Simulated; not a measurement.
## CrN in F-43m, not its usual structure: which magnetic order is lowest

Does CrN in F-43m, not its usual structure prefer parallel or opposed moments?

Method: PBEsol with U = 3.5 eV on Cr d; plane-wave spin-polarised DFT, collinear, PAW, self-consistent single point; PAW set soft_1.

## 1. Starting point

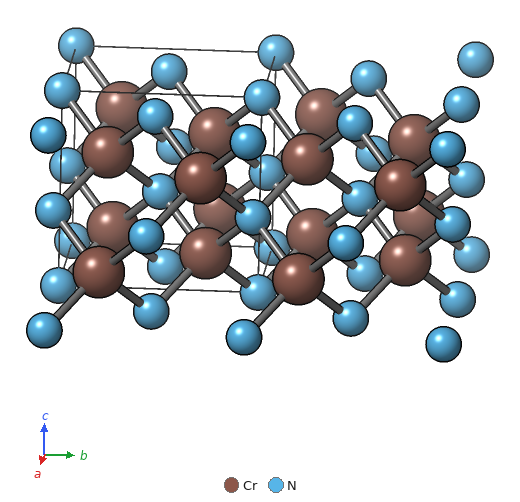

The cell as given, slightly off an axis (chromium brown, nitrogen blue). 2×2×1 cells are drawn. This picture shows the conventional cell, with its axes. Bonds to atoms that aren't drawn are left out. Some periodic images of atoms are drawn too.

## 2. Start 1: ferro +

The first start has every moment pointing the same way.

The input, input.yaml:

```yaml
crystal:
  lattice:
    - [0.0, 2.19985822, 2.19985822]
    - [2.19985822, 0.0, 2.19985822]
    - [2.19985822, 2.19985822, 0.0]
  atoms:
    - { symbol: Cr, position: [0.25, 0.25, 0.25], spin: 3.0 }
    - { symbol: "N", position: [0.0, 0.0, 0.0] }
magnetization:
  spin_polarized: true
kpoints:
  mp_grid: { grid: [10, 10, 10] }
hamiltonian:
  xc: pbesol
  hubbard: { sites: [{ species: Cr, l: d, u_eff: 3.5 }] }
  pseudopotentials: { kind: paw, paw: { folder: soft_1 }, xc_functional: pbe }
scf:
  occupations: { method: fermi_dirac, width: 0.05 }
checkpoint:
  write: ground.run
  compress: false
  write_wavefunctions: false
  write_every: 100000
```

On the command line:

```console
dft run input.yaml --threads 4 --pin off --max-ram 8192MiB --backend cpu --events-out ev --progress --plain --runs-dir out
```

Numbers of over 12 decimals in the logs are rounded to 6 here.

What it wrote:

```text
Cr: projections on atomic orbitals take those of the free atom [Ne] 3s2 3p6 3d5 4s1, of charge +0.00 (hamiltonian.pseudopotentials.projection_atoms); the dataset's partial waves leave at most 7.0e-7 of an orbital's norm unspanned inside its sphere
N: projections on atomic orbitals take those of the free atom [He] 2s2 2p3, of charge +0.00 (hamiltonian.pseudopotentials.projection_atoms); the dataset's partial waves leave at most 9.7e-9 of an orbital's norm unspanned inside its sphere
Engine: dft, aarch64-unknown-linux-gnu
Pseudopotentials: kind: paw
Pseudopotential: Cr, paw, valence charge 14, recommended cutoff 420 eV (normal), soft_1/Cr.paw
Pseudopotential: N, paw, valence charge 5, recommended cutoff 420 eV (normal), soft_1/N.paw
Functional definition: PBEsol
  exchange = pbesol_x
  correlation = pbesol_c
Crystal: 2 atoms, lattice volume = 21.292 Å³
Basis set: ecut = 420 eV, 411 PW (Γ)
Bands: 15, of which v1, the nominal top of the filled ones, is band 10 counted from 1 (9 counted from 0)
Symmetry: 24 space group operations
Space group: F-43m (ITA 216), of the structure as read, at distance tolerance 2.8e-5 Å
Magnetic group: BNS 216.74 (UNI 1576), of the structure as read, at distance tolerance 2.8e-5 Å
k-points: 47 of 1000 (time reversal used)
Non-local potential: Cr, projectors of the file, l = 0: 3, l = 1: 2, l = 2: 3, l = 3: 1
Non-local potential: N, projectors of the file, l = 0: 2, l = 1: 2, l = 2: 1
PAW form: soft (Blöchl's): semilocal exchange-correlation on the pseudo side does not see the compensation charge
PAW frozen core: Cr, regenerated for the run's functional, and the local potential with it (the file was generated under x = pbe(κ = 0.804, μ = 0.219515), c = pbe(β = 0.066725))
PAW frozen core: N, regenerated for the run's functional, and the local potential with it (the file was generated under x = pbe(κ = 0.804, μ = 0.219515), c = pbe(β = 0.066725))
PAW one-centre angular grid: Cr, 590 points (default); XC on 64 Gauss nodes
PAW one-centre angular grid: N, 110 points (default); XC on 64 Gauss nodes
Initial density: superposition of atomic densities (chi_scale 0.1, normalization cell, long waves kept (reshape's long-wave potential 0.00 eV rms))
Starting moments: Σ|m| = 3 μB on 1 of 2 sites
Initial wavefunctions: pseudopotential atomic-orbital guess
Functional: x = pbesol(κ = 0.804, μ = 0.123457), c = pbesol(β = 0.046)
SCF iter   1: F=—  HF=-3726.273413 eV  |F-HF|=—  |Δ(HF+E_count)|=         —  Δρ=1.03e-1 (↑1.03e-1 ↓7.59e-2)  dr2=5.72e0  dr2_m=4.09e-1  M=2.857 μB ∫|m|=3.100 μB  β_m=0.30  ethr=3.10e-3  ⟨swp⟩=3.7  Hψ=6180  notcnv=0
preconditioner: auto → none  [metal: Δε(μ)=0.004 eV  Ē_g=12.049 eV  σ=0.050 eV  W_gap=0.02  n_scr=8 (ndim 8)  ℏωp=26.7 eV  f_vac=0.000  D(μ)=1.28/eV (n_scr^D=14)  sad-step TF]
SCF iter   2: F=—  HF=-3725.590749 eV  |F-HF|=—  |Δ(HF+E_count)|=   6.83e-1  Δρ=4.28e-2 (↑3.13e-2 ↓4.28e-2)  dr2=7.73e-1  dr2_m=1.16e-1  M=2.901 μB ∫|m|=3.293 μB  β_m=1.00  ethr=3.10e-3  ⟨swp⟩=2.9  Hψ=3364  notcnv=0  defer=79
SCF iter   3: F=—  HF=-3725.646570 eV  |F-HF|=—  |Δ(HF+E_count)|=   5.58e-2  Δρ=1.76e-2 (↑1.76e-2 ↓1.55e-2)  dr2=6.94e-2  dr2_m=1.76e-2  M=2.915 μB ∫|m|=3.462 μB  β_m=1.00  ethr=3.10e-3  ⟨swp⟩=2.3  Hψ=2295  notcnv=0  defer=82
SCF iter   4: F=—  HF=-3725.644723 eV  |F-HF|=—  |Δ(HF+E_count)|=   1.85e-3  Δρ=5.93e-3 (↑5.93e-3 ↓3.24e-3)  dr2=8.60e-3  dr2_m=1.21e-3  M=2.899 μB ∫|m|=3.491 μB  β_m=0.30  ethr=3.65e-4  ⟨swp⟩=2.5  Hψ=2603  notcnv=0  defer=82
SCF iter   5: F=—  HF=-3725.664812 eV  |F-HF|=—  |Δ(HF+E_count)|=   2.01e-2  Δρ=5.68e-3 (↑5.68e-3 ↓1.69e-3)  dr2=7.82e-3  dr2_m=1.69e-3  M=2.912 μB ∫|m|=3.524 μB  β_m=1.00  ethr=4.53e-5  ⟨swp⟩=2.4  Hψ=2557  notcnv=0  defer=82
SCF iter   6: F=—  HF=-3725.673043 eV  |F-HF|=—  |Δ(HF+E_count)|=   8.23e-3  Δρ=8.00e-4 (↑8.00e-4 ↓7.58e-4)  dr2=1.10e-4  dr2_m=7.10e-5  M=2.913 μB ∫|m|=3.533 μB  β_m=1.00  ethr=4.11e-5  ⟨swp⟩=2.1  Hψ=2148  notcnv=0  defer=82
SCF iter   7: F=—  HF=-3725.679650 eV  |F-HF|=—  |Δ(HF+E_count)|=   6.61e-3  Δρ=6.67e-4 (↑6.67e-4 ↓2.09e-4)  dr2=1.54e-4  dr2_m=1.48e-5  M=2.911 μB ∫|m|=3.536 μB  β_m=0.30  ethr=5.80e-7  ⟨swp⟩=2.1  Hψ=2001  notcnv=0  defer=82
Mixer restart at iter 7: flushing history
spin-set hold released at iteration 7 (site moments contracting): the magnetisation degrees of freedom join the quasi-Newton model from the next iteration; the mixer history was flushed
SCF iter   8: F=—  HF=-3725.683086 eV  |F-HF|=—  |Δ(HF+E_count)|=   3.44e-3  Δρ=4.97e-4 (↑4.97e-4 ↓2.92e-4)  dr2=2.79e-5  dr2_m=1.81e-5  M=2.911 μB ∫|m|=3.536 μB  β_m=0.65  ethr=5.80e-7  ⟨swp⟩=2.1  Hψ=1810  notcnv=0  defer=82
SCF iter   9: F=—  HF=-3725.687884 eV  |F-HF|=—  |Δ(HF+E_count)|=   4.80e-3  Δρ=2.63e-3 (↑2.63e-3 ↓1.79e-3)  dr2=4.12e-3  dr2_m=5.03e-5  M=2.905 μB ∫|m|=3.538 μB  β_m=0.46  ethr=1.47e-7  ⟨swp⟩=2.9  Hψ=3016  notcnv=0  defer=82
[...]
SCF iter  39: F=—  HF=-3725.688703 eV  |F-HF|=—  |Δ(HF+E_count)|=   6.52e-5  Δρ=5.25e-4 (↑5.25e-4 ↓4.84e-4)  dr2=6.47e-6  dr2_m=4.80e-5  M=2.690 μB ∫|m|=3.280 μB  β_m=0.19  ethr=4.91e-10  ⟨swp⟩=3.1  Hψ=2684  notcnv=0  defer=82
SCF iter  40: F=—  HF=-3725.688900 eV  |F-HF|=—  |Δ(HF+E_count)|=   1.97e-4  Δρ=5.03e-4 (↑5.03e-4 ↓4.58e-4)  dr2=2.58e-5  dr2_m=3.93e-5  M=2.665 μB ∫|m|=3.248 μB  β_m=0.53  ethr=4.91e-10  ⟨swp⟩=3.4  Hψ=3201  notcnv=0  defer=82
SCF iter  41: F=—  HF=-3725.689060 eV  |F-HF|=—  |Δ(HF+E_count)|=   1.60e-4  Δρ=5.08e-4 (↑5.08e-4 ↓4.29e-4)  dr2=1.22e-4  dr2_m=1.77e-5  M=2.604 μB ∫|m|=3.171 μB  β_m=0.04  ethr=4.91e-10  ⟨swp⟩=4.1  Hψ=3796  notcnv=0  defer=82
SCF iter  42: F=—  HF=-3725.689055 eV  |F-HF|=—  |Δ(HF+E_count)|=   5.34e-6  Δρ=6.08e-4 (↑6.08e-4 ↓5.04e-4)  dr2=1.67e-4  dr2_m=2.62e-5  M=2.614 μB ∫|m|=3.183 μB  β_m=0.14  ethr=4.91e-10  ⟨swp⟩=3.1  Hψ=2735  notcnv=0  defer=82
SCF iter  43: F=—  HF=-3725.688865 eV  |F-HF|=—  |Δ(HF+E_count)|=   1.90e-4  Δρ=4.68e-4 (↑4.68e-4 ↓3.51e-4)  dr2=4.18e-5  dr2_m=2.50e-5  M=2.672 μB ∫|m|=3.255 μB  β_m=0.23  ethr=4.91e-10  ⟨swp⟩=4.4  Hψ=4031  notcnv=0  defer=82
SCF iter  44: F=—  HF=-3725.688954 eV  |F-HF|=—  |Δ(HF+E_count)|=   8.96e-5  Δρ=3.45e-4 (↑3.45e-4 ↓2.79e-4)  dr2=1.73e-5  dr2_m=1.58e-5  M=2.660 μB ∫|m|=3.240 μB  β_m=0.62  ethr=4.91e-10  ⟨swp⟩=3.5  Hψ=3077  notcnv=0  defer=82
SCF iter  45: F=—  HF=-3725.689102 eV  |F-HF|=—  |Δ(HF+E_count)|=   1.47e-4  Δρ=4.11e-5 (↑4.11e-5 ↓1.29e-5)  dr2=5.08e-7  dr2_m=6.01e-8  M=2.615 μB ∫|m|=3.183 μB  β_m=0.48  ethr=4.91e-10  ⟨swp⟩=4.1  Hψ=3457  notcnv=0  defer=82
iter 46 met the thresholds in force, and the SCF goes on: an eigenvalue changes by 0.76 meV, over its tolerance of 0.50 meV (output.eigenvalues, Limitations)
SCF iter  46: F=-3725.689101 eV  HF=-3725.689101 eV  |F-HF|=5.52e-9  |Δ(HF+E_count)|=   2.03e-7  Δρ=1.42e-5 (↑1.42e-5 ↓1.10e-5)  dr2=7.78e-8  dr2_m=1.39e-8  M=2.613 μB ∫|m|=3.181 μB  β_m=0.67  ethr=4.91e-10  ⟨swp⟩=1.0  Hψ=4116  notcnv=0
SCF iter  47: F=-3725.689102 eV  HF=-3725.689102 eV  |F-HF|=1.28e-9  |Δ(HF+E_count)|=   1.61e-7  Δρ=3.07e-6 (↑3.07e-6 ↓2.96e-6)  dr2=1.36e-9  dr2_m=1.44e-9  M=2.615 μB ∫|m|=3.182 μB  ethr=4.09e-10  ⟨swp⟩=1.0  Hψ=4034  notcnv=0
SCF 1 converged in 47 iterations: F = -3725.689102 eV  dr2 = 1.36e-9
  greatest PAW one-centre occupation: 1.000 electrons in one spin orbital (limit 2), on the Cr atom at site 0 (counted from 0), in its partial waves of l = 0
SCF converged after 47 iterations
an eigenvalue changed by more than its tolerance at an iteration that met the thresholds in force, so the SCF went on 1 time: the last check found none over its tolerance
Magnetization: 2.6147 μB (10.8074 up, 8.1926 down)
Absolute magnetization: 3.1822 μB (∫|ρ↑−ρ↓|, with the PAW one-centre terms)
Spin contamination: 0.1207 ħ² per cell (⟨S²⟩ above its minimum at these occupations)
Per-site moments (μB) at R_I (Å): [(2.228712, 0.785867), (-0.263904, 0.785867)]
Free energy (F): -3725.689102 eV
Harris-Foulkes:  -3725.689102 eV  (|F-HF|=1.28e-9)
Internal energy: -3725.679044 eV  (E = F + TS)
E sigma→0 (E₀):  -3725.684073 eV
Entropy (-TS):   -0.010058 eV (-5.029 meV/atom)
Fermi energy:    13.975700 eV
--- Per-component energies (eV) ---
  E_band       = -209.266212
  E_kinetic    = 429.423073
  E_local      = -1614.459469  (includes V_loc(G=0)·N_el)
  E_nonlocal   = 83.073294
  E_hartree    = 704.233591
  E_xc         = -172.868731
  E_vxc        = -220.563441  (∫ρ·V_xc dr)
  E_hubbard    = 2.677624  (on-site DFT+U / exact-exchange correction)
  E_vhub       = -2.876933  (the Hubbard potential's part of the band-sum identity)
  E_paw        = -1316.105709  (= ΣΔE_a)
  E_vpaw       = -292.332615  (= ΣTr[D̂ρ^β])
  E_aug_tail   = 0.001628  (compensation charges beyond the density's cutoff)
  E_ewald      = -1841.842444
  E_core_change = 0.188099  (= ΣΔE_core)
  E_smearing   = -0.010058  (= −TS)
  E_closure    = -0.000000  (closes the sum)
  Σ components = -3725.689102   (vs F -3725.689102, Δ=0.00e0)
Occupation matrices written to <dir>
```

The job ended after 4.1 s (4 threads of Arm Neoverse V2, shared host; peak memory 0.31 GiB).

Reading the cycles: dr2 is the Hartree energy of the density residual (eV), the measure of convergence; HF is the Harris–Foulkes estimate of the energy, which meets the free energy F at convergence.

Site moment by atom:

| atom | site moment (μB) |
| --- | --- |
| Cr1 | 2.23 |
| N2 | -0.26 |

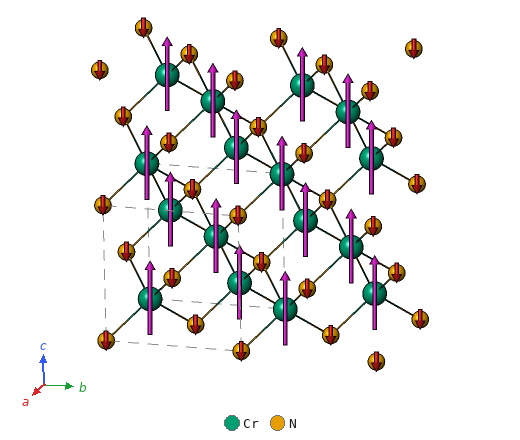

Site moment as arrows, the longest 2.23 μB. Up and down stand for the sign. Arrows give size and sign along the axis of quantisation, drawn up and down the page. Each arrow also spans its atom, so small moments look longer than they are. The two directions have two colours. Bonds to atoms that aren't drawn are left out. 1×2×2 conventional cells are drawn. Some periodic images of atoms are drawn too.

The run ends ferromagnetic, with moments up to 2.23 μB.

## 3. Start 2: antiferro q=(0,1/2,1/2) +−

Wavevectors q are in fractions of the reciprocal vectors of the first cell as typed.

Now an order with opposed moments, at the same cutoff and smearing.

The shells start from the occupation matrices of the lowest run so far, in the hope that the orders share one orbital state.

The cell is doubled to 4 atoms to hold this order.

The input, input.yaml:

```yaml
crystal:
  lattice:
    - [0.0, 2.19985822, 2.19985822]
    - [4.39971644, 0.0, 4.39971644]
    - [4.39971644, 2.19985822, 2.19985822]
  atoms:
    - { symbol: Cr, position: [0.25, 0.0, 0.25], spin: 3.0 }
    - { symbol: Cr, position: [0.25, 0.5, 0.25], spin: -3.0 }
    - { symbol: "N", position: [0.0, 0.0, 0.0] }
    - { symbol: "N", position: [0.0, 0.5, 0.0] }
magnetization:
  spin_polarized: true
kpoints:
  mp_grid: { grid: [10, 5, 10] }
hamiltonian:
  xc: pbesol
  hubbard:
    occupation_matrices:
      a0_more:
        matrix:
          - [0.9319, 0.0, 0.0, 0.0, 0.0]
          - [0.0, 0.6433, 0.0, 0.0, 0.0]
          - [0.0, 0.0, 0.6433, 0.0, 0.0]
          - [0.0, 0.0, 0.0, 0.9319, 0.0]
          - [0.0, 0.0, 0.0, 0.0, 0.6433]
      a0_less:
        matrix:
          - [0.0874, 0.0, 0.0, 0.0, 0.0]
          - [0.0, 0.2452, 0.0, 0.0, 0.0]
          - [0.0, 0.0, 0.2452, 0.0, 0.0]
          - [0.0, 0.0, 0.0, 0.0874, 0.0]
          - [0.0, 0.0, 0.0, 0.0, 0.2452]
    sites:
      - { site: 0, l: d, u_eff: 3.5, starting_ns: [{ spin: up, occupation_matrix: a0_more }, { spin: down, occupation_matrix: a0_less }] }
      - { site: 1, l: d, u_eff: 3.5, starting_ns: [{ spin: up, occupation_matrix: a0_less }, { spin: down, occupation_matrix: a0_more }] }
  pseudopotentials: { kind: paw, paw: { folder: soft_1 }, xc_functional: pbe }
scf:
  occupations: { method: fermi_dirac, width: 0.05 }
  lower_state_search: "off"
checkpoint:
  write: ground.run
  compress: false
  write_wavefunctions: false
  write_every: 100000
```

What it wrote:

```text
basis.fft_grid_basis auto: the FFT boxes are laid along the combinations [[1, 0, 0], [0, 1, -1], [-1, 0, 1]] of the cell's own vectors, 3.111, 3.111 and 4.400 Å long. The dense box has 24×24×30 points. Along the cell's own vectors, as sized, it would have 24×45×40, 2.50 times as many. basis.fft_grid_basis: typed keeps the cell's own vectors: state it where this run's energies or levels are differenced outside the engine with another run's, or held beside a run that keeps those vectors.
[...]
Crystal: 4 atoms, lattice volume = 42.584 Å³
Basis set: ecut = 420 eV, 855 PW (Γ), FFT grids on a1, a2−a3, −a1+a3
Bands: 27, of which v1, the nominal top of the filled ones, is band 19 counted from 1 (18 counted from 0)
Symmetry: 8 space group operations
[...]
k-points: 63 of 500 (time reversal used)
[...]
Starting moments: Σ|m| = 6 μB on 2 of 4 sites
Starting magnetic order: antiferromagnet; a translation exchanges its spin sublattices: spin-degenerate at every k-point
[...]
SCF iter   1: F=—  HF=-7452.882275 eV  |F-HF|=—  |Δ(HF+E_count)|=         —  Δρ=1.08e-1 (↑1.08e-1 ↓1.08e-1)  dr2=1.38e1  dr2_m=1.60e0  M=0.000 μB ∫|m|=5.194 μB  β_m=0.30  ethr=3.10e-3  ⟨swp⟩=3.6  Hψ=5875  notcnv=0
[...]
spin=Collinear: Kerker preconditioning applied to the charge; magnetization (m = ρ↑ − ρ↓) channel mixes plain (no charge-response kernel on spin).
SCF iter   2: F=—  HF=-7450.934855 eV  |F-HF|=—  |Δ(HF+E_count)|=    1.95e0  Δρ=4.54e-2 (↑4.54e-2 ↓4.54e-2)  dr2=1.61e0  dr2_m=4.45e-1  M=0.000 μB ∫|m|=5.450 μB  β_m=0.30  ethr=3.10e-3  ⟨swp⟩=2.0  Hψ=3497  notcnv=0  defer=93
[...]
SCF iter  16: F=-7451.044128 eV  HF=-7451.044128 eV  |F-HF|=5.63e-8  |Δ(HF+E_count)|=   8.40e-7  Δρ=7.93e-6 (↑7.93e-6 ↓7.93e-6)  dr2=8.34e-8  dr2_m=3.48e-9  M=0.000 μB ∫|m|=5.173 μB  ethr=2.63e-10  ⟨swp⟩=2.7  Hψ=3294  notcnv=0
SCF 1 converged in 16 iterations: F = -7451.044128 eV  dr2 = 8.34e-8
[...]
SCF converged after 16 iterations
Magnetization: 0.0000 μB (19.0000 up, 19.0000 down)
Absolute magnetization: 5.1737 μB (∫|ρ↑−ρ↓|, with the PAW one-centre terms)
[...]
Per-site moments (μB) at R_I (Å): [(1.934567, 0.785867), (-1.934567, 0.785867), (3.119537641442863e-17, 0.785867), (-2.8444636918220287e-17, 0.785867)]
Free energy (F): -7451.044128 eV
[...]
Internal energy: -7451.029537 eV  (E = F + TS)
E sigma→0 (E₀):  -7451.036833 eV
Entropy (-TS):   -0.014591 eV (-3.648 meV/atom)
Fermi energy:    13.552415 eV
[...]
--- Specified on-site occupations, and those of the state reported ---
  electrons in the specified blocks: 9.4082 specified, 9.4353 found
  site 1 (l=d) ↓: largest change of an orbital's occupation 0.1016; electrons 3.7937 specified, 3.5940 found; spectral distance 0.1495
  site 0 (l=d) ↑: largest change of an orbital's occupation 0.1016; electrons 3.7937 specified, 3.5940 found; spectral distance 0.1495
[...]
Occupation matrices written to <dir>
```

It took 2.9 s on 4 threads; peak memory 0.46 GiB; 11 s of CPU time.

Site moment by atom:

| atom | site moment (μB) |
| --- | --- |
| Cr1 | 1.93 |
| Cr2 | -1.93 |
| N3 | 0.00 |
| N4 | 0.00 |

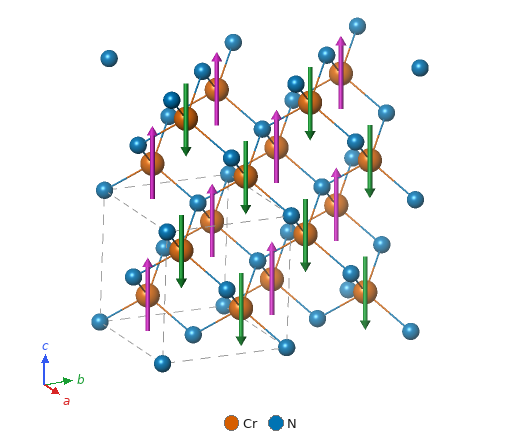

Site moment as arrows, the longest 1.93 μB. Up and down stand for the sign. Arrows give size and sign along the axis of quantisation, drawn up and down the page. The two directions have two colours. Bonds to atoms that aren't drawn are left out. 1×2×2 conventional cells are drawn. Some periodic images of atoms are drawn too.

The run ends antiferromagnetic, with moments up to 1.93 μB, 83.5 meV an atom above the first run in free energy.

(Continued in part 2 of 2.)

[Logs and program files are shortened in this print: banners, set-up blocks, solver, clock and traceback lines can be left out without a mark of their own.]

[Logs are printed without paths, hosts, clocks, repeated set-up lines and the standing remarks that a program may print on its own settings, such as how far it seeks lower states.]

[Hosts, paths, dates, database ids (printed as entryN), source tags and the programs' standing remarks are cut or masked in the printed files.]

[Where a cell is said to come from a database of computed structures, the database is the Materials Project.]
